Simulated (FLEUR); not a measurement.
# Collinear magnetic orders of GdS with FLEUR, part 2 of 2

Does GdS prefer parallel or opposed moments?

FLEUR MaX-R8.1; LDA (VWN) with U = 4.02 eV, J = 0.7 eV on Gd f; all-electron FLAPW, Dirac cores, scalar-relativistic bands.

So far, largest spin moment in the muffin-tin sphere (μB): step 2 (start 1: ferro +) 7.01.

## (3) Run 2 (antiferro q=(0,0,1/2) +-)

Another pattern of signs weighs the neighbour shells otherwise.

The cell is doubled to 4 atoms to hold this order. The mesh is halved along the doubled vector, so that both cells sample the same points. The k list default-1 (kpts.xml, not shown) is a Γ-centred 6×6×3 mesh.

inp.xml

```
<?xml version="1.0" encoding="UTF-8" standalone="no"?>
<fleurInput fleurInputVersion="0.39">
   <comment>
      GdS
   </comment>
   <calculationSetup>
      <cutoffs Kmax="3.69" Gmax="11.1" GmaxXC="11.1" numbands="0"/>
      <scfLoop itmax="130" minDistance="0.0001" maxIterBroyd="15" imix="Anderson" alpha="0.05" precondParam="0.0" spinf="2.0" sdNocoIR="T"/>
      <coreElectrons ctail="T" frcor="F" kcrel="0" coretail_lmax="0"/>
      <xcFunctional name="vwn" relativisticCorrections="F"/>
      <magnetism jspins="2"/>
      <soc l_soc="F" theta="0.0" phi="0.0" spav="F"/>
      <expertModes spex="0" secvar="F"/>
      <geometryOptimization l_f="F" forcealpha="1.0" forcemix="BFGS" epsdisp="0.00001" epsforce="0.00001"/>
      <ldaU l_linMix="F" mixParam="0.05" spinf="1.0"/>
   </calculationSetup>
   <cell>
      <bzIntegration valenceElectrons="48.0" mode="hist" fermiSmearingEnergy="0.00293995">
         <kPointListSelection listName="default-1"/>
         <xi:include xmlns:xi="http://www.w3.org/2001/XInclude" href="kpts.xml"> </xi:include>
      </bzIntegration>
      <xi:include xmlns:xi="http://www.w3.org/2001/XInclude" href="sym.xml"> </xi:include>
      <bulkLattice scale="1.0">
         <bravaisMatrix>
            <row-1>    0.0000000000000000     5.2829153233779733     5.2829153233779733</row-1>
            <row-2>    5.2829153233779733     0.0000000000000000     5.2829153233779733</row-2>
            <row-3>   10.5658306467559466    10.5658306467559466     0.0000000000000000</row-3>
         </bravaisMatrix>
      </bulkLattice>
   </cell>
   <atomSpecies>
      <species name="Gadolinium7.000" element="Gd" atomicNumber="64">
         <mtSphere radius="2.8" gridPoints="925" logIncrement="0.014"/>
         <atomicCutoffs lmax="10" lnonsphr="8"/>
         <electronConfig flipSpins="F">
            <coreConfig>(1s1/2) (2s1/2) (2p1/2) (2p3/2) (3s1/2) (3p1/2) (3p3/2) (4s1/2) (3d3/2) (3d5/2) (4p1/2) (4p3/2) (4d3/2) (4d5/2)</coreConfig>
            <valenceConfig>(5s1/2) (5p1/2) (5p3/2) (6s1/2) (4f5/2) (4f7/2) (5d3/2) (5d5/2)</valenceConfig>
            <stateOccupation state="(4f5/2)" spinUp="2.5" spinDown="0.5"/>
            <stateOccupation state="(4f7/2)" spinUp="4.0" spinDown="0.0"/>
            <stateOccupation state="(5d3/2)" spinUp="0.4" spinDown="0.0"/>
            <stateOccupation state="(5d5/2)" spinUp="0.6" spinDown="0.0"/>
         </electronConfig>
         <energyParameters s="6" p="6" d="5" f="4"/>
         <ldaU l="3" U="4.02" J="0.7" l_amf="F"/>
         <lo type="SCLO" l="0" n="5" eDeriv="0"/>
         <lo type="SCLO" l="1" n="5" eDeriv="0"/>
      </species>
      <species name="Gadolinium-7.000" element="Gd" atomicNumber="64">
         <mtSphere radius="2.8" gridPoints="925" logIncrement="0.014"/>
         <atomicCutoffs lmax="10" lnonsphr="8"/>
         <electronConfig flipSpins="F">
            <coreConfig>(1s1/2) (2s1/2) (2p1/2) (2p3/2) (3s1/2) (3p1/2) (3p3/2) (4s1/2) (3d3/2) (3d5/2) (4p1/2) (4p3/2) (4d3/2) (4d5/2)</coreConfig>
            <valenceConfig>(5s1/2) (5p1/2) (5p3/2) (6s1/2) (4f5/2) (4f7/2) (5d3/2) (5d5/2)</valenceConfig>
            <stateOccupation state="(4f5/2)" spinUp="0.5" spinDown="2.5"/>
            <stateOccupation state="(4f7/2)" spinUp="0.0" spinDown="4.0"/>
            <stateOccupation state="(5d3/2)" spinUp="0.0" spinDown="0.4"/>
            <stateOccupation state="(5d5/2)" spinUp="0.0" spinDown="0.6"/>
         </electronConfig>
         <energyParameters s="6" p="6" d="5" f="4"/>
         <ldaU l="3" U="4.02" J="0.7" l_amf="F"/>
         <lo type="SCLO" l="0" n="5" eDeriv="0"/>
         <lo type="SCLO" l="1" n="5" eDeriv="0"/>
      </species>
      <species name="Sulfur (S)" element="S" atomicNumber="16">
         <mtSphere radius="2.03" gridPoints="671" logIncrement="0.017"/>
         <atomicCutoffs lmax="8" lnonsphr="6"/>
         <electronConfig flipSpins="F">
            <coreConfig>(1s1/2) (2s1/2) (2p1/2) (2p3/2)</coreConfig>
            <valenceConfig>(3s1/2) (3p1/2) (3p3/2)</valenceConfig>
            <stateOccupation state="(3p1/2)" spinUp="0.666667" spinDown="0.666667"/>
            <stateOccupation state="(3p3/2)" spinUp="1.333333" spinDown="1.333333"/>
         </electronConfig>
         <energyParameters s="3" p="3" d="3" f="4"/>
      </species>
   </atomSpecies>
   <atomGroups>
      <atomGroup species="Gadolinium7.000">
         <relPos label="                   1">.0000000000 .0000000000 .0000000000</relPos>
         <force calculate="T" relaxXYZ="TTT"/>
      </atomGroup>
      <atomGroup species="Gadolinium-7.000">
         <relPos label="                   2">.0000000000 .0000000000 1.000/2.000</relPos>
         <force calculate="T" relaxXYZ="TTT"/>
      </atomGroup>
      <atomGroup species="Sulfur (S)">
         <relPos label="                   3">1.000/2.000 1.000/2.000 1.000/4.000</relPos>
         <relPos label="                   4">1.000/2.000 1.000/2.000 -1.000/4.000</relPos>
         <force calculate="T" relaxXYZ="TTT"/>
      </atomGroup>
   </atomGroups>
   <output dos="F" band="F" slice="F">
      <bandDOS minEnergy="-.5*Htr" maxEnergy="0.5*Htr" sigma="0.015" storeEVData="T"/>
      <plotting iplot="0" polar="F">
         <plot TwoD="T" vec1="  1.0  0.0  0.0" vec2="  0.0  1.0  0.0" vec3="  0.0  0.0  1.0" zero="  0.0  0.0  0.0" file="plot"/>
      </plotting>
      <moessbauerParams electricFieldGradient="F" isomerShift="F" coreHyperfine="F" valenceHyperfine="F"/>
   </output>
</fleurInput>
```

crystal.txt

```
GdS
&input film=F cartesian=F /
0.00000000000  2.79559839630  2.79559839630
2.79559839630  0.00000000000  2.79559839630
5.59119679260  5.59119679260  0.00000000000
1.8897261246
1.0 1.0 1.0

4
64 0.00000000000  0.00000000000  0.00000000000 : 7.000
64 0.00000000000  0.00000000000  0.50000000000 : -7.000
16 0.50000000000  0.50000000000  0.25000000000
16 0.50000000000  0.50000000000  0.75000000000

&kpt div1=6 div2=6 div3=3 gamma=T /
```

Started as:

```bash
OMP_NUM_THREADS=1 inpgen -f crystal.txt > inpgen.log  # inp.xml is then edited as shown
OMP_NUM_THREADS=1 mpirun -n 4 fleur_MPI > fleur.log
```

What it wrote:

```text
[banner, memory and clock lines left out]
Welcome to FLEUR        (www.flapw.de)
      MaX-Release 8.1          (www.max-centre.eu)

 ========== k-point set info ==========
 Selected k-point list: default-1
 k-point list type: mesh
 0 x 0 x 0
 Number of k points: 36

 ------------Calculation Setup---------------------------
 Number of PE/node        :            4
 Number of OMP-threads    :            1
 k-points in parallel     :            4
 pe's per k-point         :            1
 No of k-point loops      :            9
 Eigenvalue solver        :       lapack
 Number of basis functions:          542
 Approximate size of matrices (H+S) per k-point:         0.004 GB
 Iteration:     1   Distance:      22.15330077 me/bohr^3
 Iteration:     2   Distance:      21.07018026 me/bohr^3
 Iteration:     3   Distance:       6.67289236 me/bohr^3
 Iteration:     4   Distance:       4.71913161 me/bohr^3
 Iteration:     5   Distance:       2.52673067 me/bohr^3
 Iteration:     6   Distance:       1.11484572 me/bohr^3
 Iteration:     7   Distance:       0.63936786 me/bohr^3
 Iteration:     8   Distance:       0.22403539 me/bohr^3
 Iteration:     9   Distance:       0.20106913 me/bohr^3
 Iteration:    10   Distance:       0.03609600 me/bohr^3
 Iteration:    11   Distance:       0.03539580 me/bohr^3
 Iteration:    12   Distance:       0.00952202 me/bohr^3
 Iteration:    13   Distance:       0.00349941 me/bohr^3
 Iteration:    14   Distance:       0.00096199 me/bohr^3
 Iteration:    15   Distance:       0.00027204 me/bohr^3
 Iteration:    16   Distance:       0.00026501 me/bohr^3
 Iteration:    17   Distance:       0.00021688 me/bohr^3
 Iteration:    18   Distance:       0.00002846 me/bohr^3

 ********************************************************************
 Run finished successfully
 Stop message:
   all done
 ********************************************************************

--- out.xml (last complete iteration) ---
<iteration numberForCurrentRun="   18" overallNumber="   18">
         [... left out ...]
         <bandgap value="0.0000001571" units="eV"/>
         <sumValenceSingleParticleEnergies value="-6.5723132933" units="Htr"/>
         <FermiEnergy value="0.3688947022" units="Htr"/>
         <valenceDensity>
            <mtCharges spin="1">
               <mtCharge atomType="1" total="11.6095280" s="1.0703551" p="2.9986154" d="0.5546447" f="6.9796097"/>
               <mtCharge atomType="2" total="4.5308393" s="1.0604542" p="2.9728643" d="0.3831810" f="0.1079939"/>
               <mtCharge atomType="3" total="2.0288815" s="0.6899332" p="1.3120086" d="0.0256480" f="0.0010763"/>
            </mtCharges>
            <mtCharges spin="2">
               <mtCharge atomType="1" total="4.5308393" s="1.0604542" p="2.9728643" d="0.3831810" f="0.1079939"/>
               <mtCharge atomType="2" total="11.6095280" s="1.0703551" p="2.9986154" d="0.5546447" f="6.9796097"/>
               <mtCharge atomType="3" total="2.0288815" s="0.6899332" p="1.3120086" d="0.0256480" f="0.0010763"/>
            </mtCharges>
            <spinDependentCharge spin="1" total="24.0000000" interstitial="3.8018696" mtSpheres="20.1981304"/>
            <spinDependentCharge spin="2" total="24.0000000" interstitial="3.8018696" mtSpheres="20.1981304"/>
            <totalCharge value="48.0000000000"/>
         </valenceDensity>
         [... left out ...]
         <magneticMomentsInMTSpheres units="muBohr">
            <globalMagMoment atomType="1" vec="0.00000   0.00000   7.07869"/>
            <localMagMoment atomType="1" vec="0.00000   0.00000   7.07869"/>
            <globalMagMoment atomType="2" vec="0.00000   0.00000  -7.07869"/>
            <localMagMoment atomType="2" vec="0.00000   0.00000  -7.07869"/>
            <globalMagMoment atomType="3" vec="0.00000   0.00000   0.00000"/>
            <localMagMoment atomType="3" vec="0.00000   0.00000   0.00000"/>
         </magneticMomentsInMTSpheres>
         [... left out ...]
         <totalEnergy value="   -23342.3857697629" units="Htr">
            <sumOfEigenvalues value="   -14313.6921915372">
               <coreElectrons value="-14307.1198782439"/>
               <valenceElectrons value="-6.5723132933"/>
            </sumOfEigenvalues>
            <densityCoulombPotentialIntegral value="-38984.0274341038"/>
            <densityEffectivePotentialIntegral value="-39693.2258028554"/>
            <chargeDenXCDenIntegral value="-534.6540734004"/>
            <FockExchangeEnergyValence value="0.0000000000"/>
            <FockExchangeEnergyCore value="0.0000000000"/>
         [... left out ...]
            <dftUCorrection value="-0.8493302399"/>
            <tkbTimesEntropy value="0.0008675915"/>
            <freeEnergy value="-23342.3866373544"/>
            <extrapolationTo0K value="-23342.3862035587"/>
         </totalEnergy>
         [... left out ...]
         <ldaUDensityMatrixConvergence>
            <distance spin="1" distance="0.000000"/>
            <distance spin="2" distance="0.000000"/>
         </ldaUDensityMatrixConvergence>
         <densityConvergence units="me/bohr^3">
            <chargeDensity spin="1" distance="0.0000154645"/>
            <chargeDensity spin="2" distance="0.0000154509"/>
            <overallChargeDensity distance="0.0000284636"/>
            <spinDensity distance="0.0000120661"/>
         </densityConvergence>
      </iteration>
```

Elapsed: 35 s, on 4 MPI ranks of Intel Xeon 6975P-C (Granite Rapids), shared host; peak memory 0.44 GiB; 2.3 min of CPU time.

Spin moment in the muffin-tin sphere by atom:

```
atom  spin moment in the muffin-tin sphere (μB)
 Gd1                                       7.08
 Gd2                                      -7.08
  S3                                       0.00
  S4                                       0.00
```

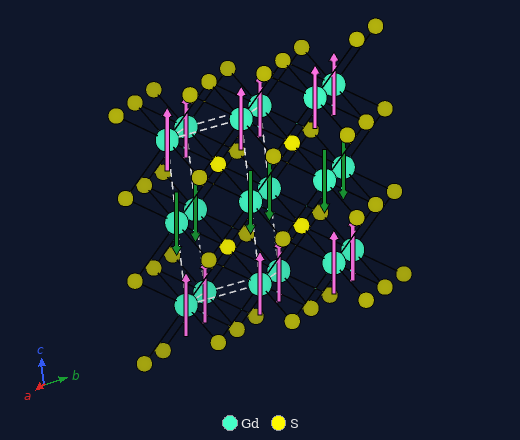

Spin moment in the muffin-tin sphere as arrows, the longest 7.08 μB. Up and down stand for the sign. Arrows give size and sign along the axis of quantisation, drawn up and down the page. The two directions have two colours. 1×2×1 cells are drawn. Some periodic images of atoms are drawn too.

Read from the output:

```yaml
free_energy: -635178.6987 eV
program_s_band_gap_on_this_mesh_in_a_metal_only_a_level_spacing: 1.57e-7 eV
magnetization: 0 μB
final_state: antiferromagnetic
```

It lies 27.2 meV a seeded atom under the first start, and its largest moment is 7.08 μB against 7.01 μB.

## (4) Order 3, typed as antiferro q=(0,1/2,1/2) +-

Reversing part of the moments tests the sign of the couplings between them.

The cell is doubled to 4 atoms to hold this order. The mesh is halved along the doubled vector, so that both cells sample the same points. The k list default-1 (kpts.xml, not shown) is a Γ-centred 6×3×6 mesh.

Changes to inp.xml since step 3:

```diff
@@ -25,4 +25,4 @@
             <row-1>    0.0000000000000000     5.2829153233779733     5.2829153233779733</row-1>
-            <row-2>    5.2829153233779733     0.0000000000000000     5.2829153233779733</row-2>
-            <row-3>   10.5658306467559466    10.5658306467559466     0.0000000000000000</row-3>
+            <row-2>   10.5658306467559466     0.0000000000000000    10.5658306467559466</row-2>
+            <row-3>   10.5658306467559466     5.2829153233779733     5.2829153233779733</row-3>
          </bravaisMatrix>
@@ -81,3 +81,3 @@
       <atomGroup species="Gadolinium-7.000">
-         <relPos label="                   2">.0000000000 .0000000000 1.000/2.000</relPos>
+         <relPos label="                   2">.0000000000 1.000/2.000 .0000000000</relPos>
          <force calculate="T" relaxXYZ="TTT"/>
@@ -85,4 +85,7 @@
       <atomGroup species="Sulfur (S)">
-         <relPos label="                   3">1.000/2.000 1.000/2.000 1.000/4.000</relPos>
-         <relPos label="                   4">1.000/2.000 1.000/2.000 -1.000/4.000</relPos>
+         <relPos label="                   3">1.000/2.000 .0000000000 1.000/2.000</relPos>
+         <force calculate="T" relaxXYZ="TTT"/>
+      </atomGroup>
+      <atomGroup species="Sulfur (S)">
+         <relPos label="                   4">1.000/2.000 1.000/2.000 1.000/2.000</relPos>
          <force calculate="T" relaxXYZ="TTT"/>
```

crystal.txt

```
GdS
&input film=F cartesian=F /
0.00000000000  2.79559839630  2.79559839630
5.59119679260  0.00000000000  5.59119679260
5.59119679260  2.79559839630  2.79559839630
1.8897261246
1.0 1.0 1.0

4
64 0.00000000000  0.00000000000  0.00000000000 : 7.000
64 0.00000000000  0.50000000000  0.00000000000 : -7.000
16 0.50000000000  0.00000000000  0.50000000000
16 0.50000000000  0.50000000000  0.50000000000

&kpt div1=6 div2=3 div3=6 gamma=T /
```

What it wrote:

```text
[banner, memory and clock lines left out]
Welcome to FLEUR        (www.flapw.de)
      MaX-Release 8.1          (www.max-centre.eu)

 ========== k-point set info ==========
 Selected k-point list: default-1
 k-point list type: mesh
 0 x 0 x 0
 Number of k points: 36

 [... set-up left out ...]
 Iteration:     1   Distance:      22.11779523 me/bohr^3
 Iteration:     2   Distance:      21.03273057 me/bohr^3
 Iteration:     3   Distance:       6.76453247 me/bohr^3
 Iteration:     4   Distance:       4.67939769 me/bohr^3
 Iteration:     5   Distance:       2.62330692 me/bohr^3
[...]
[... left out ...]
            <freeEnergy value="-23342.3853245409"/>
            <extrapolationTo0K value="-23342.3848181719"/>
         </totalEnergy>
         [... left out ...]
         <ldaUDensityMatrixConvergence>
            <distance spin="1" distance="0.000000"/>
            <distance spin="2" distance="0.000000"/>
         </ldaUDensityMatrixConvergence>
         <densityConvergence units="me/bohr^3">
            <chargeDensity spin="1" distance="0.0000207110"/>
            <chargeDensity spin="2" distance="0.0000207112"/>
            <overallChargeDensity distance="0.0000384680"/>
            <spinDensity distance="0.0000153624"/>
         </densityConvergence>
      </iteration>
```

Wall time 42 s (4 MPI ranks); peak memory 0.48 GiB.

Spin moment in the muffin-tin sphere by atom:

```
atom  spin moment in the muffin-tin sphere (μB)
 Gd1                                       7.03
 Gd2                                      -7.03
  S3                                       0.01
  S4                                      -0.01
```

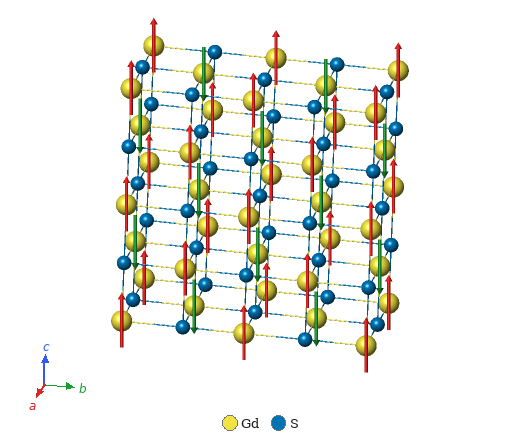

Spin moment in the muffin-tin sphere as arrows, the longest 7.03 μB. Up and down stand for the sign. Arrows give size and sign along the axis of quantisation, drawn up and down the page. The two directions have two colours. 1×2×2 conventional cells are drawn. Some periodic images of atoms are drawn too.

This step gave:

- free energy: -635178.6630 eV
- program's band gap on this mesh (in a metal only a level spacing): 0 eV
- magnetization: 0 μB
- final state: antiferromagnetic

It lies 9.34 meV a seeded atom under the first start, and its largest moment is 7.03 μB against 7.01 μB.

## (5) The states side by side

Free energies are divided by the number of seeded atoms, so that cells of unlike size compare. Wavevectors q in the names are fractions of the primitive cell's reciprocal vectors.

Orders:

```
                     start        final state  typed order kept  energy over the lowest (meV a seeded atom)  largest sphere moment (μB)  net moment (μB a primitive cell)  mesh matched  CPU time (s)
                   ferro +      ferromagnetic               yes                                        27.2                       7.007                             7.034           yes         25.85
  antiferro q=(0,0,1/2) +-  antiferromagnetic               yes                                           0                       7.079                                 0           yes           139
antiferro q=(0,1/2,1/2) +-  antiferromagnetic               yes                                       17.86                       7.031                                 0           yes         168.8
```

## (6) Summary of results

* lowest state found: antiferromagnetic (typed antiferro q=(0,0,1/2) +-)
* largest site spin moment: 7.08 μB
* next finished state: antiferromagnetic, 17.9 meV a seeded atom higher

The lowest state found is antiferromagnetic, reached from the start antiferro q=(0,0,1/2) +-, with moments up to 7.08 μB. The next finished state costs 18 meV a seeded atom. Only 3 starts were tried; other patterns of signs, canted and longer-period orders were not. The f shell is half filled, so the spin-only picture is fair.

[Logs and program files are shortened in this print: banners, set-up blocks, solver, clock and traceback lines can be left out without a mark of their own.]

[Logs are printed without paths, hosts, clocks, repeated set-up lines and the standing remarks that a program may print on its own settings, such as how far it seeks lower states.]

[Hosts, paths, dates, database ids (printed as entryN), source tags and the programs' standing remarks are cut or masked in the printed files.]

[Where a cell is said to come from a database of computed structures, the database is the Materials Project.]
